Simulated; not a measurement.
# ZnF2 (P4_2/mnm): V_F, q = +1, part 2 of 2

One charge state (+1) of a vacancy in ZnF2 (P4_2/mnm), run in a cell of 72 host atoms with 1 F taken out.

Plane-wave PAW DFT, PBEsol; relaxation and single points of a defect supercell at fixed charge in a uniform background.

So far: Set-up; Geometry, PBEsol.

### 3. Levels and charges at this geometry

Level of this step: plane-wave PAW DFT, PBEsol; single point of a charged defect supercell on the structure relaxed with PBEsol.

The relaxed structure is kept and the sampling changed to a 2×2×2 shifted mesh. This run also reports how far each state near the gap is spread.

The sampling is now a 2×2×2 shifted mesh.

The input, qp1.point/input.yaml:

```yaml
crystal:
  checkpoint: "../qp1.relax.run"
  host: checkpoint
total_charge: 1
basis:
  ecutwfc: 420
  xc_grid: 2
hamiltonian:
  xc: pbesol
kpoints:
  mp_grid: { grid: [2, 2, 2], shift: [0.5, 0.5, 0.5] }
scf:
  occupations: { method: fermi_dirac, width: 0.01 }
  max_iter: 80
output:
  forces: true
  eigenvalues: true
  charged_corrections:
    epsilon: [2.57, 2.57, 2.68]
    static_epsilon: [8.79, 8.79, 6.75]
    defect_position: [0.401918, 0.598082, 0.5]
  eigenstates: { localisation: true }
  populations: true
  band_densities: [{ bands: [v1, v1] }, { bands: [c1, c1] }]
  write_density: true
  write_potential: true
  volumetric_format: npy
  elf: true
checkpoint:
  read: "../qp1.relax.run"
  write: "../qp1.point.run"
  compress: false
  write_wavefunctions: false
  write_every: 100000
```

The run is started by

```console
$ dft run input.yaml --threads 4 --pin off --max-ram 7536MiB --backend cpu --events-out ev --progress --plain --runs-dir out
```

Numbers of over 12 decimals in the logs are rounded to 6 here.

What it wrote:

```text
[...]
crystal.checkpoint: the structure is that of <dir>, a `relax` run, at its step 5: its result, under pbesol at a charge of 1 e; 71 atoms read, 0 with a starting moment; crystal.structure_sha256 for this input is
[...]
Crystal: 71 atoms, lattice volume = 835.407 Å³
Basis set: ecut = 420 eV, 16327 PW (Γ), exchange–correlation on 128×128×128 points (8 copies of the dense FFT grid, shifted against one another)
Bands: 379, of which v1, the nominal top of the filled ones, is band 308 counted from 1 (307 counted from 0)
Symmetry: 1 space group operations
[...]
k-points: 4 of 8 (time reversal used)
[...]
SCF iter   4: F=-116398.346773 eV  HF=-116398.346773 eV  |F-HF|=1.63e-8  |Δ(HF+E_count)|=   1.76e-7  Δρ=1.58e-6  dr2=2.84e-8  ethr=1.62e-11  ⟨swp⟩=9.5  Hψ=10207  notcnv=0
SCF 1 converged in 4 iterations: F = -116398.346773 eV  dr2 = 2.84e-8
[...]
SCF converged after 4 iterations
Free energy (F): -116398.346773 eV
[...]
Internal energy: -116398.346773 eV  (E = F + TS)
E sigma→0 (E₀):  -116398.346773 eV
Fermi energy:    5.415542 eV
[...]
--- Forces (eV/Å), atoms counted from 1 ---
  atom   1  Zn    -0.00154015    -0.00078966    -0.00012403
  atom   2  Zn     0.00197814    -0.00282790     0.00107692
  [... 22 atoms left out ...]
  atom  25  Zn     0.00695128    -0.00687676     0.00023164
  [... 1 atom left out ...]
  atom  27  F     -0.00017559     0.00368039    -0.00399961
  atom  28  F     -0.00540071    -0.00127607    -0.00484432
  [... 3 atoms left out ...]
  atom  32  F      0.00185125     0.00518648     0.00430624
  [... 1 atom left out ...]
  atom  34  F     -0.00506718    -0.00126767     0.00293920
  [... 12 atoms left out ...]
  atom  47  F      0.00537861    -0.00697936    -0.00019883
  [... 13 atoms left out ...]
  atom  61  Zn     0.00048258     0.00033877     0.00606998
  [... 2 atoms left out ...]
  atom  64  F     -0.00012929     0.00220201    -0.00176417
  [... 2 atoms left out ...]
  atom  67  Zn     0.00138069    -0.00047866    -0.00558198
  [... 2 atoms left out ...]
  atom  70  F     -0.00202726     0.00052056     0.00188391
  [... 1 atom left out ...]
  max |Σ_I F_I| component: 9.05e-6 eV/Å
[...]
F Makov-Payne    = n/a  (the rows are of the electrons' constant alone; dft place-levels tells what screens the charge)
[...]
--- Band table (eV) ---
[...]
[... further k-points left out ...]
--- Löwdin populations: 71 sites ---
  site symbol       q [e]
     0     Zn     10.4601
     1     Zn     10.4583
  [... 22 atoms left out ...]
    24     Zn     10.4559
  [... 1 atom left out ...]
    26      F      7.6979
    27      F      7.6979
  [... 3 atoms left out ...]
    31      F      7.6979
  [... 1 atom left out ...]
    33      F      7.6979
  [... 12 atoms left out ...]
    46      F      7.6891
  [... 13 atoms left out ...]
    60     Zn     10.4560
  [... 2 atoms left out ...]
    63      F      7.6998
  [... 2 atoms left out ...]
    66     Zn     10.4560
  [... 2 atoms left out ...]
    69      F      7.6998
  [... 1 atom left out ...]
  spilling = 0.004980 (of n_electrons = 616.000000)
--- Band densities, each state counted as filled ---
  window                                       electrons  max residual (eV)  cut levels
  bands: [v1, v1]                               2.000000            9.7e-10           0
  bands: [c1, c1]                               2.000000             1.9e-5           0
```

It took 1.9 min on 4 threads of Arm Neoverse V1, shared host; peak memory 5.1 GiB; 7.5 min of CPU time.

Under PBEsol at a 2×2×2 shifted mesh the largest force component on this structure is 0.01 eV/Å.

States next to the filling edge at the first k-point, on the run's own zero (eigenstates.tsv). The participation number counts the atoms that a state is spread over, of 71; bands count from 0.

```
spin  band  energy (eV)  occupation  participation  largest share on  share
both   302        3.243        2.00           52.2              Zn14   0.03
both   303        3.262        2.00           27.8              Zn37   0.07
both   304        3.341        2.00           33.0              Zn36   0.07
both   305        3.363        2.00           48.0              Zn13   0.04
both   306        3.399        2.00           52.4              Zn37   0.04
both   307        3.457        2.00           31.7              Zn54   0.05
both   308        7.385        0.00           54.0              Zn67   0.05
both   309        8.518        0.00           36.7              Zn67   0.08
both   310        8.760        0.00           46.0              Zn25   0.07
both   311        8.898        0.00           57.3              Zn55   0.04
both   312        9.608        0.00           49.5               Zn2   0.05
```

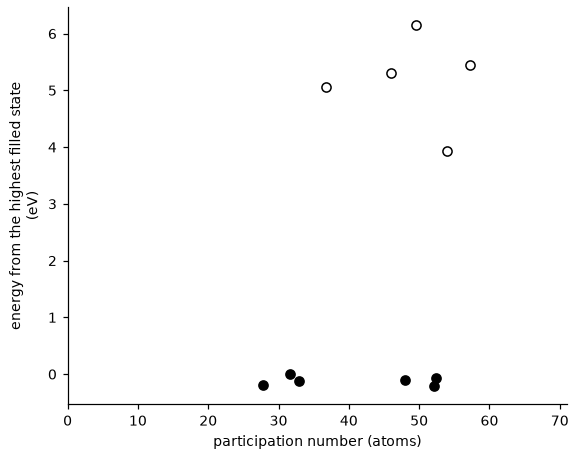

States next to the filling edge at the first k-point: energy against spread. Filled marks are occupied, open marks empty.

Under PBEsol at the first k-point of a 2×2×2 shifted mesh, the highest filled state is spread over 32 of 71 atoms, and the lowest empty one, 3.93 eV above it, is spread over 54 of 71 atoms.

Valence electrons by atom (Löwdin), nearest atoms first, with the excess over far atoms of the same element, which can also hold differences between inequivalent host sites (the log counts sites from 0):

```
atom  distance from the centre (Å)  electrons  excess
Zn25                          2.25     10.456  -0.003
Zn67                          2.26     10.456  -0.003
Zn61                          2.26     10.456  -0.003
 F47                          2.48      7.689  -0.012
 F32                          2.76      7.698  -0.003
 F34                          2.77      7.698  -0.003
 F27                          2.77      7.698  -0.003
 F28                          2.77      7.698  -0.003
```

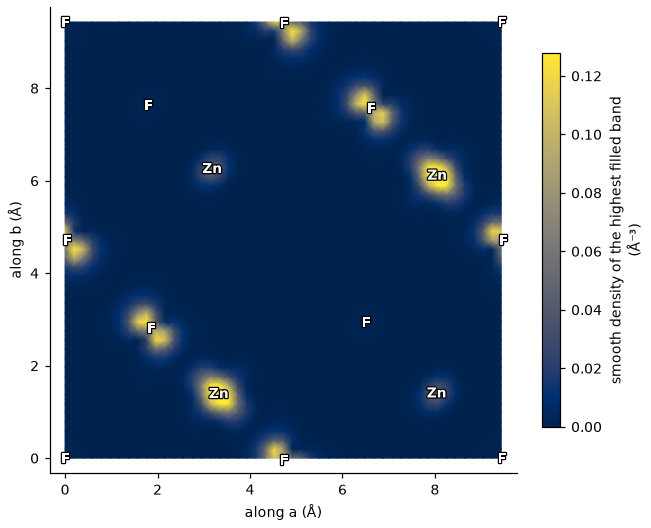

Smooth density of the highest filled band in the ab plane at fractional z = 0.500, through the centre, with atoms of Zn and F within 0.45 Å of it.

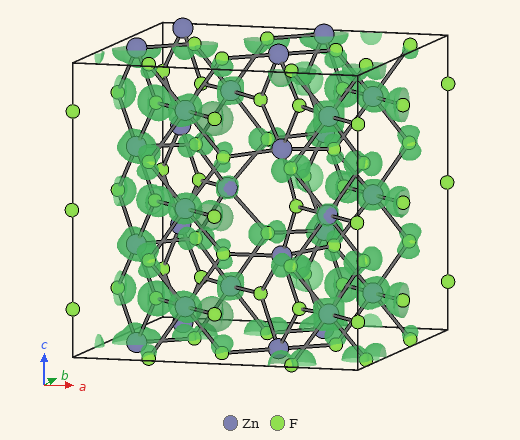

Surface of smooth density of the highest filled band = 0.015 Å⁻³, which holds about 70 % of the integral of its size. Bonds to atoms that aren't drawn are left out.

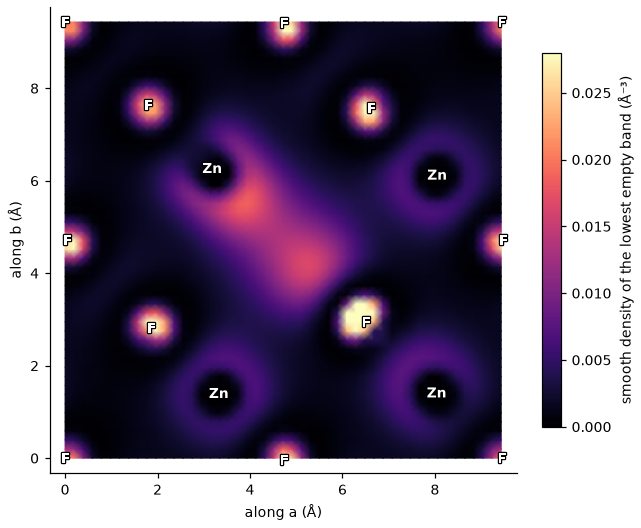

Smooth density of the lowest empty band in the ab plane at fractional z = 0.500, through the centre, with atoms of Zn and F within 0.45 Å of it.

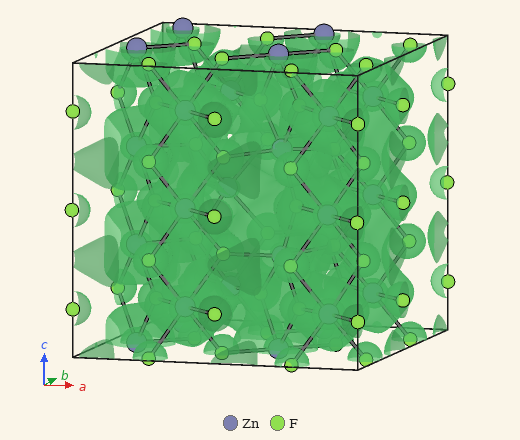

Surface of smooth density of the lowest empty band = 0.0023 Å⁻³, which holds about 70 % of the integral of its size. Bonds to atoms that aren't drawn are left out.

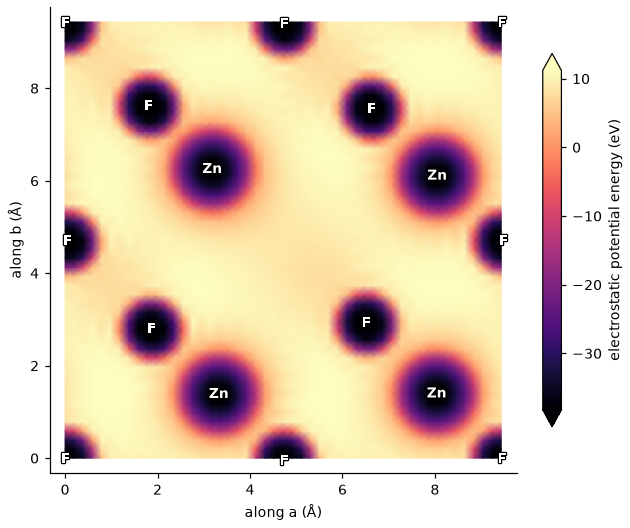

Electrostatic potential energy in the ab plane at fractional z = 0.500, through the centre, with atoms of Zn and F within 0.45 Å of it. With pseudopotentials it is smooth inside the atoms' cores, unlike the true potential.

From the caveats of place-levels on the PBEsol run of this state at a 2×2×2 shifted mesh, each cut to its opening words:

- charge +1: it parts from the run at its places by a charge that spreads by about 2.8 Å along one vector (1.6 Å or more is wide), by its potential at epsilon [2.57, 2.57, [...]
- charge +1: its displacements don't fall off away from the defect: farther atoms stand 0.052 Å off the host's places

### 4. Outcome

| Quantity | Value |
| --- | --- |
| charge | +1 |
| total moment | none, the run has no spin polarisation |
| energy gained in the first finished relaxation of this state as set up | 1.48 eV, from the randomly displaced start |
| largest displacement from the ideal sites | 0.23 Å |
| atoms nearest to the centre | Zn 2.25, Zn 2.26, Zn 2.26, F 2.48, F 2.76, F 2.77, F 2.77, F 2.77, F 2.79, F 2.80, F 2.80, F 2.80 Å |
| highest filled state at the first k-point | spread over 32 of 71 atoms |
| lowest empty state at the first k-point | 3.93 eV above it, spread over 54 of 71 atoms |

In words: At charge +1 the cell relaxes by 1.48 eV from its start (a figure that depends in part on that start) in its first finished relaxation; after the last one (PBEsol) atoms stand up to 0.23 Å from the ideal sites; at the first k-point the highest filled state is spread over 32 of 71 atoms and the lowest empty one lies 3.93 eV above it. place-levels (PBEsol) holds charge +1 at 0 μB, and puts (+1/0) at 3.53 eV (no change of the lowest state) above the valence top, with a gap of 3.45 eV. The energy fell by 1.483 eV from the randomly displaced start; against the sites as typed, Zn61 ends farthest off, by 0.23 Å, once the mean shift is taken out. Against a neutral run at the same places, place-levels reads the difference in charge as wide (2.83 Å where it is widest against the cell, wide from 1.63 Å); the carrier so read can be that of either run. Limits: PBEsol makes the gap too small and tends to spread out bound carriers.

[Logs are printed without paths, hosts, clocks, repeated set-up lines and the standing remarks that a program may print on its own settings, such as how far it seeks lower states.]

[Hosts, paths, dates, database ids (printed as entryN), source tags and the programs' standing remarks are cut or masked in the printed files.]

[A defect's name tells the site on which it was built; relaxed atoms can leave that site.]

[For some hosts the program warned that the k-mesh of the response run may be too coarse for force constants and the static dielectric constant; such warnings are not shown here.]
